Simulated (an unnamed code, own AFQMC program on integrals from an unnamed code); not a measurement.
**NaO+ (singlet): quantum Monte Carlo beside coupled cluster, cc-pVDZ**

Aim: compute NaO+ (singlet) with auxiliary-field quantum Monte Carlo on the same integrals as coupled cluster, and set the energies side by side.

Program: unnamed code, Gaussian basis, and an in-house AFQMC program on its integrals; all values are calculated. Level of theory: cc-pVDZ, frozen cores. These are calculated values, not measurements.

Plan: Full CI; PBE (unrestricted); r2SCAN (unrestricted); PBE0 (unrestricted); B3LYP (unrestricted); wB97M-V (unrestricted); B2PLYP (unrestricted); CCSD(T) on RHF; Full CI; CCSDT(Q) on RHF; CCSDTQ on RHF; CCSD(T) on RHF; CCSD(T) on RHF; Phaseless AFQMC, CISD trial on RHF; Phaseless AFQMC, single-determinant trial on RHF; Free-projection AFQMC, CID trial on RHF; UHF; CCSD(T) on UHF; CCSDT(Q) on UHF; CCSDTQ on UHF; Phaseless AFQMC, CISD trial on UHF; Phaseless AFQMC, single-determinant trial on UHF; Free-projection AFQMC, CISD trial on UHF; Free-projection AFQMC, CID trial on UHF; Free-projection AFQMC, single-determinant trial on UHF.

3 further runs of the same task are left out: 3 that didn't finish.

## 1. The system

The geometry is a PBE0/def2-TZVP stationary point (not a proven minimum).

2 atoms, charge 1, spin multiplicity 1.

Atoms are counted from 1 here; the program's logs count them from 0.

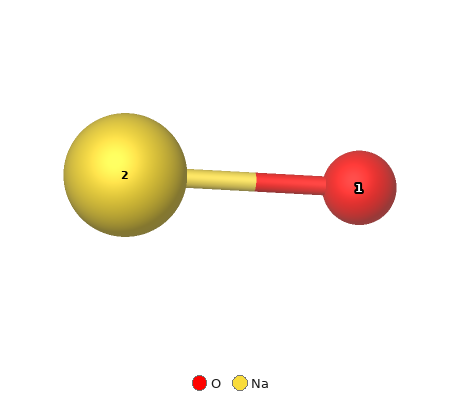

The structure; oxygen red, sodium yellow; atoms are numbered from 1 in the order of the file.

## 2. Full CI

Contents of in.yaml:

```yaml
crystal:
  periodic: [false, false, false]
  atoms:
    - {symbol: O, position_ang: [0.000000, 0.000000, 0.000000]}
    - {symbol: Na, position_ang: [0.000000, 0.000000, 2.515800]}
basis:
  gaussian: {orbitals: cc-pVDZ}
total_charge: 1
correlation: {method: fci, electrons: outside_noble_gas}
```

Started as:

```sh
$ dft run in.yaml --threads 1 --pin off --events-out ev --progress --plain --max-ram 1843MiB
```

What it wrote (excerpt; [...] marks lines left out):

```text
Functional definition: HF
  name "HF"
  cite "Fock, Z. Phys. 61, 126 (1930) doi:10.1007/BF01340294"
  parent pbe
[...]
534 factors; integrals over basis functions are off by at most 1.4e-7 eV
[...]
mean field -6431.34999253 eV, -236.3477529000 hartree, gradient 9.4e-7 eV, S^2 0.000000; 9 other end points of the search recorded, 0 dependent functions left out; unrestricted orbitals would lower it
determinant -6431.34999253 eV, -236.3477529000 hartree, with singles and doubles -6435.54058014 eV, -236.5017541540 hartree
determinant -6430.78845331 eV, -236.3271167142 hartree, with singles and doubles -6435.09693682 eV, -236.4854505628 hartree
determinant -6431.34999253 eV, -236.3477529000 hartree, with singles and doubles -6435.55272588 eV, -236.5022005018 hartree
determinant -6430.78845331 eV, -236.3271167142 hartree, with singles and doubles -6435.11123160 eV, -236.4859758861 hartree
unrestricted determinant -6433.78706821 eV, -236.4373137791 hartree, S^2 1.0052
6 core orbitals not correlated: weight in the atoms' cores, before any rotation towards them, 1.000 or more for the frozen orbitals, at most 0.000 for the correlated occupied ones
reference -6431.34999253 eV, -236.3477529000 hartree; 3, 3 occupied and 23, 23 virtual orbitals, 534 factors
state -6435.92938106 eV, -236.5160423242 hartree
Total energy: -6435.92938106 eV, -236.5160423242 hartree
```

It took 11 s on 1 thread of Arm Neoverse V1, shared host.

From the report: 1,690,944 determinants, symmetry A1.

## 3. PBE (unrestricted)

in.yaml, as its differences from that of step 2:

```diff
@@ -8,2 +8,4 @@
 total_charge: 1
-correlation: {method: fci, electrons: outside_noble_gas}
+magnetization: {spin_polarized: true, initial_magnetization: 0}
+hamiltonian: {xc: {name: PBE}}
+output: {orbitals: {seedname: orbitals}}
```

The command is unchanged.

What it wrote (excerpt; [...] marks lines left out):

```text
Functional definition: PBE
  name "PBE"
  cite "Perdew, Burke & Ernzerhof, Phys. Rev. Lett. 77, 3865 (1996) doi:10.1103/PhysRevLett.77.3865"
  parent pbe
[...]
383 factors; their error is unknown
[...]
mean field -6447.34791307 eV, -236.9356656361 hartree, gradient 5.4e-6 eV, S^2 1.001749; 11 other end points of the search recorded, 0 dependent functions left out
reference -6447.34802625 eV, -236.9356697953 hartree; 9, 9 occupied and 23, 23 virtual orbitals, 383 factors
Total energy: -6447.34802625 eV, -236.9356697953 hartree
```

It took 6.5 s on 1 thread of Arm Neoverse V1, shared host.

From the report: ⟨S²⟩ of the determinant 1.002 (pure singlet: 0.00). The determinant is far from a pure spin state, so its energy mixes those of several spin states (harmless only where they are near-degenerate, as at dissociation).

## 4. r2SCAN (unrestricted)

in.yaml, as its differences from that of step 3:

```diff
@@ -9,3 +9,2 @@
 magnetization: {spin_polarized: true, initial_magnetization: 0}
-hamiltonian: {xc: {name: PBE}}
-output: {orbitals: {seedname: orbitals}}
+hamiltonian: {xc: {name: r2SCAN}}
```

Same command.

What it wrote (excerpt; [...] marks lines left out):

```text
Functional definition: r2SCAN
  name "r2SCAN"
  cite "Furness, Kaplan, Ning, Perdew & Sun, J. Phys. Chem. Lett. 11, 8208 (2020) doi:10.1021/acs.jpclett.0c02405"
  cite "Furness, Kaplan, Ning, Perdew & Sun, J. Phys. Chem. Lett. 11, 9248 (2020) doi:10.1021/acs.jpclett.0c03077"
  parent r2scan
[...]
383 factors; their error is unknown
[...]
mean field -6451.22108261 eV, -237.0780019911 hartree, gradient 5.5e-6 eV, S^2 1.003362; 8 other end points of the search recorded, 0 dependent functions left out
reference -6451.22114686 eV, -237.0780043525 hartree; 9, 9 occupied and 23, 23 virtual orbitals, 383 factors
Total energy: -6451.22114686 eV, -237.0780043525 hartree
```

It took 17 s on 1 thread of Arm Neoverse V1, shared host.

From the report: ⟨S²⟩ of the determinant 1.003 (pure singlet: 0.00). The determinant is far from a pure spin state, so its energy mixes those of several spin states (harmless only where they are near-degenerate, as at dissociation).

## 5. PBE0 (unrestricted)

in.yaml, as its differences from that of step 4:

```diff
@@ -9,2 +9,3 @@
 magnetization: {spin_polarized: true, initial_magnetization: 0}
-hamiltonian: {xc: {name: r2SCAN}}
+hamiltonian: {xc: {name: PBE0}}
+output: {orbitals: {seedname: orbitals}}
```

The command is unchanged.

What it wrote (excerpt; [...] marks lines left out):

```text
Functional definition: PBE0
  name "PBE0"
  cite "Adamo & Barone, J. Chem. Phys. 110, 6158 (1999) doi:10.1063/1.478522"
  cite "Perdew, Burke & Ernzerhof, Phys. Rev. Lett. 77, 3865 (1996) doi:10.1103/PhysRevLett.77.3865"
  parent pbe
[...]
295 factors; integrals over basis functions are off by at most 6.0e-4 eV
[...]
mean field -6448.04507521 eV, -236.9612858720 hartree, gradient 3.8e-6 eV, S^2 1.002366; 5 other end points of the search recorded, 0 dependent functions left out
reference -6448.04516163 eV, -236.9612890480 hartree; 9, 9 occupied and 23, 23 virtual orbitals, 295 factors
Total energy: -6448.04516163 eV, -236.9612890480 hartree
```

Wall time 2.9 s (1 thread of Arm Neoverse V1, shared host).

From the report: ⟨S²⟩ of the determinant 1.002 (pure singlet: 0.00). The determinant is far from a pure spin state, so its energy mixes those of several spin states (harmless only where they are near-degenerate, as at dissociation).

## 6. B3LYP (unrestricted)

in.yaml, as its differences from that of step 5:

```diff
@@ -9,3 +9,2 @@
 magnetization: {spin_polarized: true, initial_magnetization: 0}
-hamiltonian: {xc: {name: PBE0}}
-output: {orbitals: {seedname: orbitals}}
+hamiltonian: {xc: {name: B3LYP}}
```

The command is unchanged.

What it wrote (excerpt; [...] marks lines left out):

```text
Functional definition: B3LYP
  name "B3LYP"
  cite "Stephens, Devlin, Chabalowski & Frisch, J. Phys. Chem. 98, 11623 (1994) doi:10.1021/j100096a001"
  cite "Becke, Phys. Rev. A 38, 3098 (1988) doi:10.1103/PhysRevA.38.3098"
  cite "Lee, Yang & Parr, Phys. Rev. B 37, 785 (1988) doi:10.1103/PhysRevB.37.785"
  cite "Vosko, Wilk & Nusair, Can. J. Phys. 58, 1200 (1980) doi:10.1139/p80-159"
[...]
295 factors; integrals over basis functions are off by at most 6.0e-4 eV
[...]
mean field -6453.19420735 eV, -237.1505129879 hartree, gradient 1.3e-5 eV, S^2 1.001916; 5 other end points of the search recorded, 0 dependent functions left out
reference -6453.19453534 eV, -237.1505250414 hartree; 9, 9 occupied and 23, 23 virtual orbitals, 295 factors
Total energy: -6453.19453534 eV, -237.1505250414 hartree
```

It took 2.9 s on 1 thread of Arm Neoverse V1, shared host.

From the report: ⟨S²⟩ of the determinant 1.002 (pure singlet: 0.00). The determinant is far from a pure spin state, so its energy mixes those of several spin states (harmless only where they are near-degenerate, as at dissociation).

## 7. wB97M-V (unrestricted)

in.yaml, as its differences from that of step 6:

```diff
@@ -9,2 +9,3 @@
 magnetization: {spin_polarized: true, initial_magnetization: 0}
-hamiltonian: {xc: {name: B3LYP}}
+hamiltonian: {xc: {name: wB97M-V}}
+output: {orbitals: {seedname: orbitals}}
```

The command is unchanged.

What it wrote (excerpt; [...] marks lines left out):

```text
Functional definition: wB97M-V
  name "wB97M-V"
  cite "Mardirossian & Head-Gordon, J. Chem. Phys. 144, 214110 (2016) doi:10.1063/1.4952647"
  cite "Becke, J. Chem. Phys. 107, 8554 (1997) doi:10.1063/1.475007"
  cite "Vydrov & Van Voorhis, J. Chem. Phys. 133, 244103 (2010) doi:10.1063/1.3521275"
  # Of w^i u^j: cxij and so on, Table III.
[...]
  gx(w, u) = 1 - cx + cx01*u + cx10*w
[...]
295 factors; integrals over basis functions are off by at most 6.0e-4 eV
116 factors; integrals over basis functions are off by at most 1.6e-4 eV
[...]
mean field -6451.86646851 eV, -237.1017194858 hartree, gradient 1.9e-6 eV, S^2 1.001444; 5 other end points of the search recorded, 0 dependent functions left out
reference -6451.86660067 eV, -237.1017243424 hartree; 9, 9 occupied and 23, 23 virtual orbitals, 295 factors
Total energy: -6451.86660067 eV, -237.1017243424 hartree
```

Wall time 14 s (1 thread of Arm Neoverse V1, shared host).

From the report: ⟨S²⟩ of the determinant 1.001 (pure singlet: 0.00). The determinant is far from a pure spin state, so its energy mixes those of several spin states (harmless only where they are near-degenerate, as at dissociation).

## 8. B2PLYP (unrestricted)

in.yaml, as its differences from that of step 7:

```diff
@@ -9,3 +9,3 @@
 magnetization: {spin_polarized: true, initial_magnetization: 0}
-hamiltonian: {xc: {name: wB97M-V}}
-output: {orbitals: {seedname: orbitals}}
+hamiltonian: {xc: {name: B2PLYP}}
+correlation: {electrons: outside_noble_gas}
```

Same command.

What it wrote (excerpt; [...] marks lines left out):

```text
Functional definition: B2PLYP
  name "B2PLYP"
  cite "Grimme, J. Chem. Phys. 124, 034108 (2006) doi:10.1063/1.2148954"
  cite "Becke, Phys. Rev. A 38, 3098 (1988) doi:10.1103/PhysRevA.38.3098"
  cite "Lee, Yang & Parr, Phys. Rev. B 37, 785 (1988) doi:10.1103/PhysRevB.37.785"
[...]
295 factors; integrals over basis functions are off by at most 6.0e-4 eV
[...]
mean field -6447.29908134 eV, -236.9338711031 hartree, gradient 3.5e-6 eV, S^2 1.003083; 8 other end points of the search recorded, 0 dependent functions left out
6 core orbitals not correlated: weight in the atoms' cores, before any rotation towards them, 1.000 or more for the frozen orbitals, at most 0.000 for the correlated occupied ones
reference -6447.29927408 eV, -236.9338781860 hartree; 3, 3 occupied and 23, 23 virtual orbitals, 295 factors
second order -3.29340995 eV of doubles, -0.00000000 eV of singles
Total energy: -6448.18849477 eV, -236.9665564435 hartree
```

Run time: 4.6 s. Hardware: 1 thread of Arm Neoverse V1, shared host.

From the report: ⟨S²⟩ of the determinant 1.003 (pure singlet: 0.00). The determinant is far from a pure spin state, so its energy mixes those of several spin states (harmless only where they are near-degenerate, as at dissociation).

## 9. CCSD(T) on RHF

Contents of in.yaml:

```yaml
crystal:
  periodic: [false, false, false]
  atoms:
    - {symbol: O, position_ang: [0.000000, 0.000000, 0.000000]}
    - {symbol: Na, position_ang: [0.000000, 0.000000, 2.515800]}
basis:
  gaussian: {orbitals: cc-pVDZ}
total_charge: 1
magnetization: {spin_polarized: false}
correlation: {method: ccsd_t, electrons: outside_noble_gas, hamiltonian_folder: ham}
```

Launched as before.

What it wrote (excerpt; [...] marks lines left out):

```text
Functional definition: HF
  name "HF"
  cite "Fock, Z. Phys. 61, 126 (1930) doi:10.1007/BF01340294"
  parent pbe
[...]
295 factors; integrals over basis functions are off by at most 6.0e-4 eV
[...]
mean field -6431.34994642 eV, -236.3477512056 hartree, gradient 9.3e-7 eV, S^2 0.000000; 9 other end points of the search recorded, 0 dependent functions left out; unrestricted orbitals would lower it
[...]
reference -6431.34994642 eV, -236.3477512056 hartree; 3, 3 occupied and 23, 23 virtual orbitals, 295 factors
second order -3.29046599 eV of doubles, -0.00000000 eV of singles
cycle   1  -4.20272218 eV  change   -1.8e-6 eV  update   3.0e-6
[...]
cycle   6  -4.20273980 eV  change   -4.2e-7 eV  update   3.1e-7
perturbative correction -0.19083542 eV, -0.0070130725 hartree
Total energy: -6435.74352165 eV, -236.5092121170 hartree
```

Wall time 0.66 s (1 thread of Arm Neoverse V1, shared host).

From the report: correlation -4.3936 eV; T1 0.006; largest double amplitude 0.30.

This run also writes the integrals to the folder ham.

## 10. Full CI

Contents of in.yaml:

```yaml
hamiltonian:
  integrals:
    folder: ../ham
correlation: {method: fci}
```

Launched as before.

What it wrote:

```text
Functional definition: HF
  name "HF"
  cite "Fock, Z. Phys. 61, 126 (1930) doi:10.1007/BF01340294"
  parent pbe
  exchange = exact_x
  correlation = 0
reference -6431.34994642 eV, -236.3477512056 hartree; 3, 3 occupied and 23, 23 virtual orbitals, 295 factors
state -6435.92932733 eV, -236.5160403499 hartree
Total energy: -6435.92932733 eV, -236.5160403499 hartree
```

It took 11 s on 1 thread of Arm Neoverse V1, shared host.

From the report: 1,690,944 determinants.

## 11. CCSDT(Q) on RHF

Contents of in.yaml:

```yaml
crystal:
  periodic: [false, false, false]
  atoms:
    - {symbol: O, position_ang: [0.000000, 0.000000, 0.000000]}
    - {symbol: Na, position_ang: [0.000000, 0.000000, 2.515800]}
basis:
  gaussian: {orbitals: cc-pVDZ}
total_charge: 1
magnetization: {spin_polarized: false}
correlation: {method: ccsdt_q, electrons: outside_noble_gas}
```

Same command.

What it wrote (excerpt; [...] marks lines left out):

```text
Functional definition: HF
  name "HF"
  cite "Fock, Z. Phys. 61, 126 (1930) doi:10.1007/BF01340294"
  parent pbe
[...]
534 factors; integrals over basis functions are off by at most 1.4e-7 eV
[...]
mean field -6431.34999253 eV, -236.3477529000 hartree, gradient 9.4e-7 eV, S^2 0.000000; 9 other end points of the search recorded, 0 dependent functions left out; unrestricted orbitals would lower it
[...]
reference -6431.34999253 eV, -236.3477529000 hartree; 3, 3 occupied and 23, 23 virtual orbitals, 534 factors
second order -3.29048173 eV of doubles, -0.00000000 eV of singles
cycle   1  -3.73360932 eV  change   -4.4e-1 eV  update   5.0e-2
[...]
cycle  31  -4.57197065 eV  change    1.5e-7 eV  update   1.6e-7
perturbative correction -0.01003146 eV, -0.0003686495 hartree
WARN: these amplitudes may be one of several solutions (largest doubles amplitude 0.92, level shift 0.00 eV)
Total energy: -6435.93199464 eV, -236.5161383718 hartree
```

Wall time 1.6 s (1 thread of Arm Neoverse V1, shared host).

From the report: correlation -4.5820 eV; T1 0.006; largest double amplitude 0.92. The report flags that the cluster equations may have other roots.

[end of part 1 of 3]
